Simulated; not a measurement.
# How fast a defect catches a hole: O_i in Na₂MoO₄

An O interstitial, placed in a void with 6 neighbours (O_i) in Na₂MoO₄ (Fd3̄m), in a supercell of 56 atoms. It takes up a hole and goes from charge 0 to +1, without light: the energy goes into the lattice (PBEsol curves).

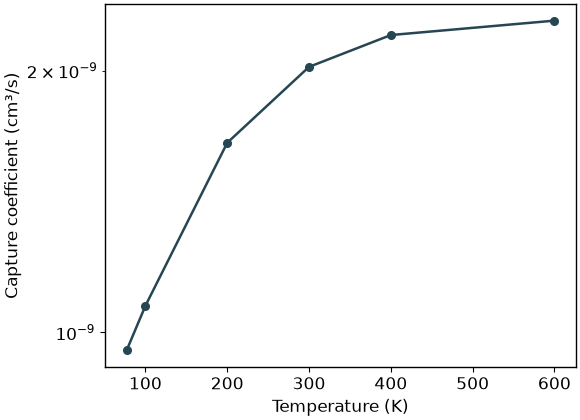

At 300 K the coefficient is 2.0 × 10⁻⁹ cm³/s. With 1 × 10¹⁷ such defects per cm³ a free hole would last about 5.0 × 10⁻⁹ s if nothing else caught it; capture with light isn't counted. From 77 to 600 K it changes by a factor of 2.4, upwards, as is usual for capture by vibrations. Only one effective coordinate of the defect is counted, no long-range polar vibration of the host. In PBEsol each capture sets 0.54 eV free, which goes into vibrations; as the gap is too small there, the true figure may well be larger. Such rates depend exponentially on the curves, so errors of a power of ten or more are common, and a semilocal functional misplaces the level.

Values given without a source come from calculations.

Measured cost of this study's runs, whether or not they are used above, all on 4 threads of Arm Neoverse V1, shared host:

| run | level | formula | atoms | charge | k-mesh | cutoff | runs | wall time |
| --- | --- | --- | --- | --- | --- | --- | --- | --- |
| relaxation of atoms | PBEsol | Na16Mo8O33 | 57 | 0 | 1×1×1 | 420 eV | 1 | 80 s |
| relaxation of atoms | PBEsol, spin-polarised | Na16Mo8O33 | 57 | 0 | 1×1×1 | 420 eV | 1 | 2.6 min |
| relaxation of atoms | PBEsol, spin-polarised | Na16Mo8O33 | 57 | +1 | 1×1×1 | 420 eV | 1 | 3.4 min |
| relaxation of atoms | PBEsol | Na2MoO4 | 56 | 0 | 1×1×1 | 420 eV | 1 | 14 s |
| SCF, from a saved state | PBEsol | Na16Mo8O33 | 57 | 0 | 1×1×1 | 420 eV | 10 | 3.2 to 8.6 s each |
| SCF and fields at the nuclei, from a saved state | PBEsol, spin-polarised | Na16Mo8O33 | 57 | 0 | 1×1×1 | 420 eV | 1 | 15 s |
| SCF and fields at the nuclei, from a saved state | PBEsol, spin-polarised | Na16Mo8O33 | 57 | +1 | 1×1×1 | 420 eV | 1 | 14 s |
| SCF | PBEsol | Na2MoO4 | 56 | 0 | 1×1×1 | 420 eV | 1 | 11 s |
| SCF and bands | PBEsol | Na2MoO4 | 14 | 0 | 5×5×5 | 420 eV | 2 | 7.3 to 9.5 s each |
| SCF, from a saved state | PBEsol, spin-polarised | Na16Mo8O33 | 57 | +1 | 1×1×1 | 420 eV | 8 | 6.9 to 29 s each |
| SCF | PBEsol | Na16Mo8O33 | 57 | 0 | 1×1×1 | 820 eV | 1 | 34 s |
| SCF, from a saved state | PBEsol | Na16Mo8O33 | 57 | 0 | 1×1×1 | 820 eV | 4 | 27 to 29 s each |
| SCF and states at listed k-points, from a saved state | PBEsol | Na2MoO4 | 14 | 0 | 5×5×5 | 420 eV | 1 | 3 s |
| capture-carriers (post-processing) | PBEsol | Na16Mo8O33 | 57 | +1 | – | – | 1 | 0.36 s |

Each time is that of one step. Some steps read the files of earlier runs, which need not all be listed here.
